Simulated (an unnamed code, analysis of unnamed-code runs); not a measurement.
# Preparing SrAl2S4 (Cccm) as a host crystal

Before any defect goes in: SrAl2S4 (Cccm) at rest, and how it screens a charge.

Program: the unnamed code. Level of theory: plane-wave PAW DFT, PBEsol; relaxation of the host's cell and atoms, in the first sound run; inputs show where later runs differ. Results are calculated unless marked as measured.

**1. The structure**

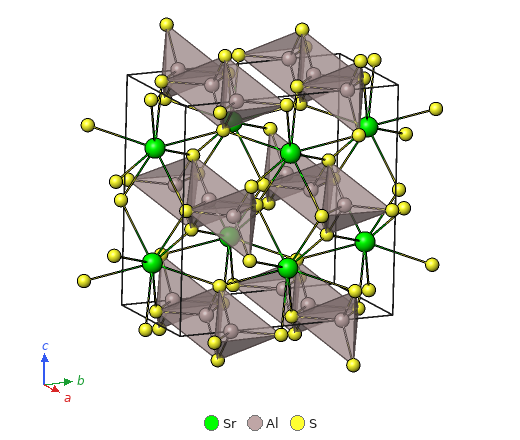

The starting structure, seen slightly off an axis (strontium green, aluminium light grey, sulfur yellow). This picture shows the conventional cell, with its axes. Some periodic images of atoms are drawn too.

**2. Host cell relaxation**

Lattice and positions are set free, within the symmetry that the program keeps.

Input file cell/input.yaml:

```yaml
crystal:
  lattice:
    - [2.9654553, -5.2730813, 0.0]
    - [2.9654553, 5.2730813, 0.0]
    - [0.0, 0.0, 10.5868892]
  atoms:
    - { symbol: Sr, position: [0.5, 0.5, 0.25] }
    - { symbol: Sr, position: [0.5, 0.5, 0.75] }
    - { symbol: Al, position: [0.76168998, 0.24042038, 0.0] }
    - { symbol: Al, position: [0.23831002, 0.75957962, 0.0] }
    - { symbol: Al, position: [0.75957962, 0.23831002, 0.5] }
    - { symbol: Al, position: [0.24042038, 0.76168998, 0.5] }
    - { symbol: S, position: [0.35508661, 0.17671087, 0.0] }
    - { symbol: S, position: [0.64491339, 0.82328913, 0.0] }
    - { symbol: S, position: [0.82328913, 0.64491339, 0.5] }
    - { symbol: S, position: [0.17671087, 0.35508661, 0.5] }
    - { symbol: S, position: [0.5, 0.0, 0.33887096] }
    - { symbol: S, position: [0.0, 0.5, 0.16112904] }
    - { symbol: S, position: [0.5, 0.0, 0.66112904] }
    - { symbol: S, position: [0.0, 0.5, 0.83887096] }
basis:
  ecutwfc: 420
  xc_grid: 2
hamiltonian:
  xc: pbesol
kpoints:
  mp_grid: { grid: [6, 6, 3] }
scf:
  occupations: { method: fixed }
  max_iter: 100
relax:
  f_tol: 0.005
  max_steps: 60
  cell: {}
output:
  forces: true
  stress: true
checkpoint:
  write: "../cell.run"
  compress: false
  write_wavefunctions: false
  write_every: 100000
```

The run is started by

```console
$ dft run input.yaml --threads 12 --pin off --max-ram 56524MiB --backend cuda --events-out ev --progress --plain --runs-dir out
```

Numbers of over 12 decimals in the logs are rounded to 6 here.

The program printed:

```text
Engine: dft, aarch64-unknown-linux-gnu
[...]
Pseudopotential: Sr, paw, valence charge 10, recommended cutoff 420 eV (normal), Sr.paw
Pseudopotential: Al, paw, valence charge 3, recommended cutoff 420 eV (normal), Al.paw
Pseudopotential: S, paw, valence charge 6, recommended cutoff 420 eV (normal), S.paw
Functional definition: PBEsol
[...]
Crystal: 14 atoms, lattice volume = 331.096 Å³
Basis set: ecut = 420 eV, 6467 PW (Γ), exchange–correlation on 90×90×144 points (8 copies of the dense FFT grid, shifted against one another)
Bands: 54, of which v1, the nominal top of the filled ones, is band 40 counted from 1 (39 counted from 0)
[...]
Space group: Cccm (ITA 66), of the structure as read, at distance tolerance 6.9e-5 Å
k-points: 26 of 108
[...]
SCF 1 converged in 6 iterations: F = -16182.372890 eV  dr2 = 5.81e-8
[...]
relax step   1: F+E_penalty+E_count = -16182.37289031 eV  Δ(F+E_penalty+E_count) = +0.000e0 eV  max|allowed force component| = 2.600e-1 eV/Å  Δτ_max = 0.0000 Å  P = -0.548 GPa  Ω = 331.096 Å³  (6 SCF  [...]
[...]
Crystal: 14 atoms, lattice volume = 312.591 Å³
Basis set: ecut = 420 eV, 6079 PW (Γ), exchange–correlation on 90×90×144 points (8 copies of the dense FFT grid, shifted against one another)
[...]
automatic band count: iteration 1 solves 46 bands in place of 54: the levels show a gap, and the empty bands left out lie too high to hold charge; the band table lists the bands solved (type scf.n_ext [...]
[...]
SCF 7 converged in 5 iterations: F = -16182.442873 eV  dr2 = 7.79e-12
[...]
SCF converged after 5 iterations
[...]
--- Forces (eV/Å), atoms counted from 1 ---
[...]
--- Stress (GPa, compression-positive) ---
       -0.010432       0.000000       0.000000
        0.000000      -0.006596       0.000000
        0.000000       0.000000      -0.008504
  P = ⅓ Tr σ = -0.0085 GPa (-0.085 kbar)
--- Band table (eV; the first three rows and the last of 26) ---
[...]
--- Relaxed structure (6 steps of the walk, 6 accepted, 1 SCFs on fresh bases) ---
[...]
```

It took 4.2 s on 1 × NVIDIA GB200 with 12 threads of Arm Neoverse V2, shared host; peak memory 1.2 GiB.

Step by step:

```tsv
step	energy less that of the first step (eV)	largest force component (eV/Å)	pressure (GPa)	volume (Å³)
1	0.0000	0.2600	-0.55	331.10
3	-0.0703	0.0239	0.06	319.58
5	-0.0707	0.0089	0.00	319.42
7	-0.0700	0.0038	-0.01	319.45
```

The log counts 1 steps on a newly chosen plane-wave basis, not all of them marked here; energy and pressure can jump at such steps.

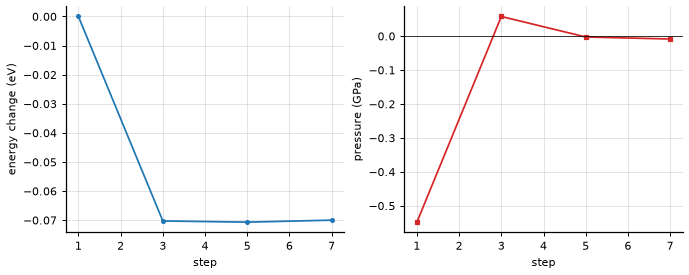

Energy and pressure along the relaxation.

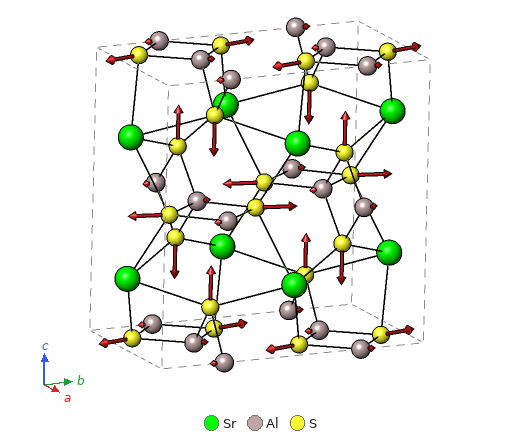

Displacements in the relaxation, exaggerated, measured against the changing cell; the longest in the cell stands for 0.04 Å. Some periodic images of atoms are drawn too.

```tsv
conventional cell, symmetrised	before	after	change
a (Å)	5.931	5.917	-0.2 %
b (Å)	10.546	10.367	-1.7 %
c (Å)	10.587	10.416	-1.6 %
volume (Å³/atom)	23.65	22.82	-3.5 %
```

The atoms that moved most (Å, as changes of fractional coordinates times the final cell):

```tsv
atom	dx	dy	dz	length
S12	0.000	0.000	0.042	0.042
S11	0.000	0.000	-0.042	0.042
S13	0.000	0.000	0.042	0.042
S14	0.000	0.000	-0.042	0.042
S8	-0.009	-0.041	0.000	0.042
S9	-0.009	0.041	0.000	0.042
S10	0.009	-0.041	0.000	0.042
S7	0.009	0.041	0.000	0.042
```

This step gave:

| Property | Result |
| --- | --- |
| pressure | -0.008511 GPa |

The relaxation ends with a largest force component of 0.0038 eV/Å and a pressure of -0.01 GPa.

**3. Dielectric tensors of the host**

The response to a uniform electric field gives the electronic dielectric tensor.

This step: plane-wave PAW DFPT, PBEsol; dielectric tensors, Born charges and zone-centre modes of the host (unnamed code).

Input file eps/input.yaml:

```yaml
crystal:
  lattice:
    - [2.9585408607, -5.18341473, 0.0]
    - [2.9585408607, 5.18341473, 0.0]
    - [0.0, 0.0, 10.4156432551]
  atoms:
    - { symbol: Sr, position: [0.5, 0.5, 0.25] }
    - { symbol: Sr, position: [0.5, 0.5, 0.75] }
    - { symbol: Al, position: [0.7627001477, 0.2396708859, 0.0] }
    - { symbol: Al, position: [0.2372998523, 0.7603291141, 0.0] }
    - { symbol: Al, position: [0.7603291141, 0.2372998523, 0.5] }
    - { symbol: Al, position: [0.2396708859, 0.7627001477, 0.5] }
    - { symbol: S, position: [0.3527078242, 0.1821549607, 0.0] }
    - { symbol: S, position: [0.6472921758, 0.8178450393, 0.0] }
    - { symbol: S, position: [0.8178450393, 0.6472921758, 0.5] }
    - { symbol: S, position: [0.1821549607, 0.3527078242, 0.5] }
    - { symbol: S, position: [0.5, 0.0, 0.3348554754] }
    - { symbol: S, position: [0.0, 0.5, 0.1651445246] }
    - { symbol: S, position: [0.5, 0.0, 0.6651445246] }
    - { symbol: S, position: [0.0, 0.5, 0.8348554754] }
basis:
  ecutwfc: 420
hamiltonian:
  xc: pbesol
kpoints:
  mp_grid: { grid: [5, 5, 3] }
scf:
  occupations: { method: fixed }
  max_iter: 100
phonons:
  method: dfpt
  dielectric: true
  rigid_motions: translations
```

The program printed:

```text
[...]
Crystal: 14 atoms, lattice volume = 319.455 Å³
Basis set: ecut = 420 eV, 6223 PW (Γ), exchange–correlation on 80×80×144 points (8 copies of the dense FFT grid, shifted against one another)
Bands: 54, of which v1, the nominal top of the filled ones, is band 40 counted from 1 (39 counted from 0)
[...]
k-points: 38 of 75 (irreducible under 1 space group operation, time reversal used)
[...]
SCF iter   1: F=—  HF=-16182.460430 eV  |F-HF|=—  |Δ(HF+E_count)|=         —  Δρ=3.67e-3  dr2=6.88e-2  ethr=1.77e-3  ⟨swp⟩=6.0  Hψ=9889  notcnv=0  defer=391
[...]
SCF iter   2: F=—  HF=-16182.444398 eV  |F-HF|=—  |Δ(HF+E_count)|=   1.60e-2  Δρ=1.52e-3  dr2=1.08e-2  ethr=8.60e-5  ⟨swp⟩=2.7  Hψ=3372  notcnv=0  defer=452
[...]
SCF iter   9: F=-16182.442838 eV  HF=-16182.442838 eV  |F-HF|=5.46e-12  |Δ(HF+E_count)|=  5.62e-10  Δρ=1.14e-7  dr2=6.62e-11  ethr=1.00e-12  ⟨swp⟩=22.6  Hψ=19429  notcnv=0
SCF 1 converged in 9 iterations: F = -16182.442838 eV  dr2 = 6.62e-11
[...]
SCF 1 converged in 5 iterations: F = -16182.183976 eV  dr2 = 1.41e-8
[...]
SCF converged after 9 iterations
[...]
```

Elapsed: 18 s, on 1 × NVIDIA GB200 with 12 threads; peak memory 4.6 GiB.

Electronic dielectric tensor:

```
5.15 0.00 0.00
0.00 4.65 0.00
0.00 0.00 4.64
```

Static dielectric tensor:

```
9.33 0.00 0.00
0.00 8.46 0.00
0.00 0.00 7.92
```

The principal values of the electronic dielectric tensor are 4.64, 4.65 and 5.15. The principal values of the static dielectric tensor are 7.92, 8.46 and 9.33.

**4. Primitive cell on a dense mesh**

A dense mesh gives the host's converged energy, against which the supercell's sampling is tested.

This step: plane-wave PAW DFT, PBEsol; single point of the host's primitive cell on a dense mesh (unnamed code).

dense/input.yaml, as its differences from eps/input.yaml of step 3:

```diff
@@ -22,2 +22,3 @@
   ecutwfc: 420
+  xc_grid: 2
 hamiltonian:
@@ -25,9 +26,5 @@
 kpoints:
-  mp_grid: { grid: [5, 5, 3] }
+  mp_grid: { grid: [6, 6, 3] }
 scf:
-  occupations: { method: fixed }
-  max_iter: 100
-phonons:
-  method: dfpt
-  dielectric: true
-  rigid_motions: translations
+  occupations: { method: fermi_dirac, width: 0.01 }
+  max_iter: 80
```

The program printed:

```text
[...]
Crystal: 14 atoms, lattice volume = 319.455 Å³
Basis set: ecut = 420 eV, 6223 PW (Γ), exchange–correlation on 80×80×144 points (8 copies of the dense FFT grid, shifted against one another)
Bands: 54, of which v1, the nominal top of the filled ones, is band 40 counted from 1 (39 counted from 0)
[...]
k-points: 26 of 108
[...]
SCF iter   2: F=—  HF=-16182.444112 eV  |F-HF|=—  |Δ(HF+E_count)|=   1.59e-2  Δρ=1.50e-3  dr2=1.04e-2  ethr=8.94e-5  ⟨swp⟩=2.8  Hψ=2456  notcnv=0  defer=182
[...]
SCF iter   5: F=—  HF=-16182.442872 eV  |F-HF|=—  |Δ(HF+E_count)|=   2.41e-4  Δρ=1.02e-5  dr2=6.46e-7  ethr=1.13e-8  ⟨swp⟩=2.0  Hψ=2201  notcnv=0
SCF iter   6: F=-16182.442873 eV  HF=-16182.442873 eV  |F-HF|=1.68e-7  |Δ(HF+E_count)|=   1.05e-6  Δρ=3.65e-6  dr2=1.09e-7  ethr=3.99e-10  ⟨swp⟩=3.0  Hψ=2991  notcnv=0
SCF 1 converged in 6 iterations: F = -16182.442873 eV  dr2 = 1.09e-7
[...]
SCF converged after 6 iterations
Free energy (F): -16182.442873 eV
[...]
Fermi energy:    6.349851 eV
[...]
```

The job ended after 2.8 s (1 × NVIDIA GB200 with 12 threads; peak memory 1.1 GiB; 2.5 s of CPU time).

**5. Self-consistent run**

This step: plane-wave PAW DFT, PBEsol; single point of the defect-free supercell, a test of its k-points (unnamed code).

System of this step: SrAl2S4 (Cccm). The cell holds 252 atoms: 36 Sr, 72 Al and 144 S. Cell: a = 17.905 Å, b = 17.905 Å, c = 20.831 Å, α = 90.0°, β = 90.0°, γ = 120.6°.

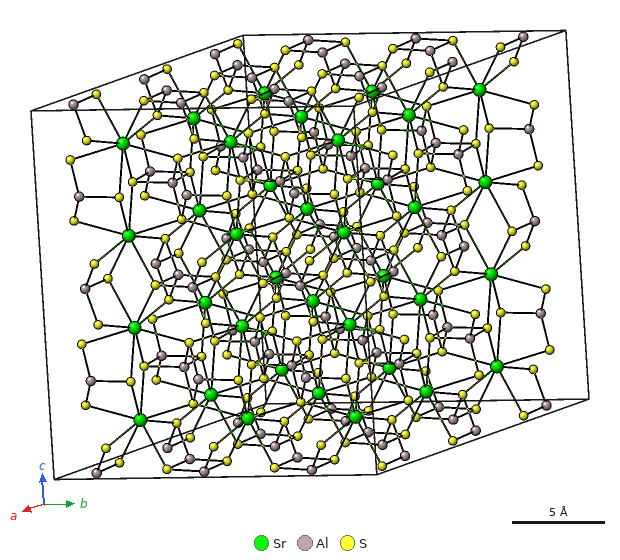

The cell of this step (strontium green, aluminium light grey, sulfur yellow). Some periodic images of atoms are drawn too.

Input file pristine.sampling/input.yaml:

```yaml
crystal:
  lattice:
    - [8.8756225822, -15.5502441899, 0.0]
    - [8.8756225822, 15.5502441899, 0.0]
    - [0.0, 0.0, 20.8312865102]
  atoms:
    - { symbol: Sr, position: [0.1666666667, 0.1666666667, 0.125] }
    - { symbol: Sr, position: [0.1666666667, 0.1666666667, 0.375] }
    - { symbol: Al, position: [0.2542333826, 0.0798902953, 0.0] }
    - { symbol: Al, position: [0.0790999508, 0.253443038, 0.0] }
    - { symbol: Al, position: [0.253443038, 0.0790999508, 0.25] }
    - { symbol: Al, position: [0.0798902953, 0.2542333826, 0.25] }
    - { symbol: S, position: [0.1175692747, 0.0607183202, 0.0] }
    - { symbol: S, position: [0.2157640586, 0.2726150131, 0.0] }
    - { symbol: S, position: [0.2726150131, 0.2157640586, 0.25] }
    - { symbol: S, position: [0.0607183202, 0.1175692747, 0.25] }
    - { symbol: S, position: [0.1666666667, 0.0, 0.1674277377] }
    - { symbol: S, position: [0.0, 0.1666666667, 0.0825722623] }
    - { symbol: S, position: [0.1666666667, 0.0, 0.3325722623] }
    - { symbol: S, position: [0.0, 0.1666666667, 0.4174277377] }
    - { symbol: Sr, position: [0.1666666667, 0.1666666667, 0.625] }
    - { symbol: Sr, position: [0.1666666667, 0.1666666667, 0.875] }
    - { symbol: Al, position: [0.2542333826, 0.0798902953, 0.5] }
    - { symbol: Al, position: [0.0790999508, 0.253443038, 0.5] }
    - { symbol: Al, position: [0.253443038, 0.0790999508, 0.75] }
    - { symbol: Al, position: [0.0798902953, 0.2542333826, 0.75] }
    - { symbol: S, position: [0.1175692747, 0.0607183202, 0.5] }
    - { symbol: S, position: [0.2157640586, 0.2726150131, 0.5] }
    - { symbol: S, position: [0.2726150131, 0.2157640586, 0.75] }
    - { symbol: S, position: [0.0607183202, 0.1175692747, 0.75] }
    - { symbol: S, position: [0.1666666667, 0.0, 0.6674277377] }
    - { symbol: S, position: [0.0, 0.1666666667, 0.5825722623] }
    - { symbol: S, position: [0.1666666667, 0.0, 0.8325722623] }
    - { symbol: S, position: [0.0, 0.1666666667, 0.9174277377] }
    - { symbol: Sr, position: [0.1666666667, 0.5, 0.125] }
    - { symbol: Sr, position: [0.1666666667, 0.5, 0.375] }
[... 216 atom lines left out ...]
    - { symbol: S, position: [0.9392816798, 0.8824307253, 0.75] }
    - { symbol: S, position: [0.7273849869, 0.7842359414, 0.75] }
    - { symbol: S, position: [0.8333333333, 0.6666666667, 0.6674277377] }
    - { symbol: S, position: [0.6666666667, 0.8333333333, 0.5825722623] }
    - { symbol: S, position: [0.8333333333, 0.6666666667, 0.8325722623] }
    - { symbol: S, position: [0.6666666667, 0.8333333333, 0.9174277377] }
basis:
  ecutwfc: 420
  xc_grid: 2
hamiltonian:
  xc: pbesol
kpoints:
  mp_grid: { grid: [1, 1, 1] }
scf:
  occupations: { method: fermi_dirac, width: 0.01 }
  max_iter: 80
```

The program printed:

```text
[...]
Crystal: 252 atoms, lattice volume = 5750.189 Å³
Basis set: ecut = 420 eV, 112395 PW (Γ), exchange–correlation on 240×240×288 points (8 copies of the dense FFT grid, shifted against one another)
Bands: 972, of which v1, the nominal top of the filled ones, is band 720 counted from 1 (719 counted from 0)
[...]
k-points: 1
[...]
SCF iter   2: F=—  HF=-291283.897255 eV  |F-HF|=—  |Δ(HF+E_count)|=   3.99e-1  Δρ=1.45e-3  dr2=1.74e-1  ethr=9.35e-5  ⟨swp⟩=2.0  Hψ=1700  notcnv=0  defer=246
[...]
SCF iter   6: F=—  HF=-291283.878608 eV  |F-HF|=—  |Δ(HF+E_count)|=   3.62e-5  Δρ=3.98e-6  dr2=2.01e-6  ethr=1.16e-9  ⟨swp⟩=2.0  Hψ=1351  notcnv=0  defer=108
SCF iter   7: F=-291283.878615 eV  HF=-291283.878615 eV  |F-HF|=9.10e-7  |Δ(HF+E_count)|=   6.07e-6  Δρ=1.51e-6  dr2=3.41e-7  ethr=6.94e-11  ⟨swp⟩=3.0  Hψ=1884  notcnv=0
SCF 1 converged in 7 iterations: F = -291283.878615 eV  dr2 = 3.41e-7
[...]
SCF converged after 7 iterations
Free energy (F): -291283.878615 eV
[...]
Fermi energy:    6.353925 eV
[...]
```

Wall time 2.7 s (1 × NVIDIA GB200 with 12 threads); peak memory 1.8 GiB.

This step gave:

```yaml
energy_over_dense_mesh: 3.69e-4 eV/atom
```

**6. Defect free supercell relaxed from its symmetric sites**

This cell, the one that will hold the defects, is built from the relaxed host. Its coarser k-points can move the atoms a little, so it is relaxed from the symmetric sites, as the reference for the test of stability.

This step: plane-wave PAW DFT, PBEsol; relaxation of the defect-free supercell from its symmetric sites (unnamed code).

pristine.symmetric/input.yaml, as its differences from pristine.sampling/input.yaml of step 5:

```diff
@@ -53 +53,12 @@
   max_iter: 80
+output:
+  forces: true
+relax:
+  f_tol: 0.01
+  max_steps: 60
+  escape_saddle: false
+checkpoint:
+  write: "../pristine.symmetric.run"
+  compress: false
+  write_wavefunctions: false
+  write_every: 100000
```

The program printed:

```text
[...]
Crystal: 252 atoms, lattice volume = 5750.189 Å³
Basis set: ecut = 420 eV, 112395 PW (Γ), exchange–correlation on 240×240×288 points (8 copies of the dense FFT grid, shifted against one another)
Bands: 972, of which v1, the nominal top of the filled ones, is band 720 counted from 1 (719 counted from 0)
[...]
SCF 1 converged in 6 iterations: F = -291283.878614 eV  dr2 = 1.97e-6
[...]
relax step   1: F+E_penalty+E_count = -291283.87861425 eV  Δ(F+E_penalty+E_count) = +0.000e0 eV  max|allowed force component| = 4.196e-3 eV/Å  Δτ_max = 0.0000 Å  (6 SCF iters, dr2 threshold 2.50e-6 eV [...]
[...]
SCF iter   1: F=—  HF=-291283.877166 eV  |F-HF|=—  |Δ(HF+E_count)|=         —  Δρ=4.16e-6  dr2=1.97e-6  ethr=1.36e-10  ⟨swp⟩=1.0  Hψ=2406  notcnv=0  defer=246
[...]
SCF iter   2: F=—  HF=-291283.878612 eV  |F-HF|=—  |Δ(HF+E_count)|=   1.45e-3  Δρ=2.57e-6  dr2=9.98e-7  ethr=1.36e-10  ⟨swp⟩=2.0  Hψ=1302  notcnv=0  defer=246
[...]
SCF 2 converged in 4 iterations: F = -291283.878616 eV  dr2 = 1.23e-8
relax step   2: F+E_penalty+E_count = -291283.87861562 eV  Δ(F+E_penalty+E_count) = -1.370e-6 eV  max|allowed force component| = 4.215e-3 eV/Å  Δτ_max = 0.0000 Å  (4 SCF iters, accepted)
SCF converged after 4 iterations
[...]
```

Wall time 4.3 s (1 × NVIDIA GB200 with 12 threads); peak memory 1.9 GiB; 10 s of CPU time.

No atom moved by 0.005 Å in the relaxation.

**7. Defect free supercell relaxed from displaced atoms**

This step: plane-wave PAW DFT, PBEsol; relaxation of the defect-free supercell from random displacements, a test of the host's stability (unnamed code).

pristine.rattled/input.yaml, as its differences from pristine.symmetric/input.yaml of step 6:

```diff
@@ -57,6 +57,6 @@
   f_tol: 0.01
-  max_steps: 60
-  escape_saddle: false
+  max_steps: 120
+  random_displacement: { amplitude: 0.08, seed: 57 }
 checkpoint:
-  write: "../pristine.symmetric.run"
+  write: "../pristine.rattled.run"
   compress: false
```

The program printed:

```text
[...]
Crystal: 252 atoms, lattice volume = 5750.189 Å³
Basis set: ecut = 420 eV, 112395 PW (Γ), exchange–correlation on 240×240×288 points (8 copies of the dense FFT grid, shifted against one another)
Bands: 972, of which v1, the nominal top of the filled ones, is band 720 counted from 1 (719 counted from 0)
[...]
k-points: 1
[...]
SCF 1 converged in 7 iterations: F = -291276.410625 eV  dr2 = 1.05e-6
[...]
relax step   1: F+E_penalty+E_count = -291276.41062484 eV  Δ(F+E_penalty+E_count) = +0.000e0 eV  max|allowed force component| = 2.252e0 eV/Å  Δτ_max = 0.0000 Å  (7 SCF iters, dr2 threshold 2.50e-6 eV, [...]
[...]
SCF iter   2: F=—  HF=-291282.446038 eV  |F-HF|=—  |Δ(HF+E_count)|=   9.62e-1  Δρ=3.51e-3  dr2=7.98e-1  ethr=2.78e-4  ⟨swp⟩=5.0  Hψ=1441  notcnv=0  defer=240
[...]
SCF iter   7: F=-291282.256467 eV  HF=-291282.256457 eV  |F-HF|=9.50e-6  |Δ(HF+E_count)|=   4.85e-5  Δρ=6.23e-6  dr2=5.71e-6  ethr=4.30e-9  ⟨swp⟩=3.0  Hψ=2405  notcnv=0
[...]
SCF 5 converged in 7 iterations: F = -291283.878699 eV  dr2 = 1.10e-8
relax step   5: F+E_penalty+E_count = -291283.87869928 eV  Δ(F+E_penalty+E_count) = -6.337e-3 eV  max|allowed force component| = 3.115e-3 eV/Å  Δτ_max = 0.0122 Å  (7 SCF iters, accepted)
SCF converged after 7 iterations
[...]
```

Elapsed: 10 s, on 1 × NVIDIA GB200 with 12 threads; peak memory 2 GiB; 25 s of CPU time.

Step by step:

```tsv
step	energy less that of the first step (eV)	largest force component (eV/Å)
1	0.0000	2.2524
3	-7.4617	0.0292
5	-7.4681	0.0031
```

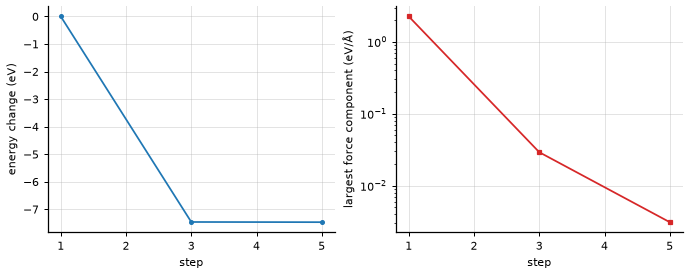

Energy and largest force along the relaxation.

The relaxation ends 30 meV an atom lower than the displaced start, with a largest force component of 0.0031 eV/Å.

**8. Summary of results**

```json
{
 "primitive cell vectors, lengths": "5.968, 5.968, 10.416 Å",
 "electronic dielectric constant": "principal values (4.64, 4.65, 5.15)",
 "static dielectric constant": "principal values (7.92, 8.46, 9.33)",
 "gap on the k-mesh of the response run (PBEsol)": "3.83 eV",
 "supercell relaxed in its symmetry less the displaced and relaxed one": "0.000 eV",
 "energy an atom at the zone centre alone less that on the dense mesh": "0.000 eV"
}
```

**Reading.** Step 7: The energy fell by 7.468 eV from the randomly displaced start; the atoms end within 0.005 Å of the sites as typed, once the mean shift is taken out. The displaced cell ends within 0.01 eV of the symmetric one relaxed in its symmetry, so no lower structure shows in this supercell. The k-mesh can miss the band edges, so this gap is an upper bound at this level. All at zero temperature.

[Logs are printed without paths, hosts, clocks, repeated set-up lines and the standing remarks that a program may print on its own settings, such as how far it seeks lower states.]

[Hosts, paths, dates, database ids (printed as entryN), source tags and the programs' standing remarks are cut or masked in the printed files.]

[Runs of the host that timed out are not shown.]

[For some hosts the program warned that the k-mesh of the response run may be too coarse for force constants and the static dielectric constant; such warnings are not always shown.]
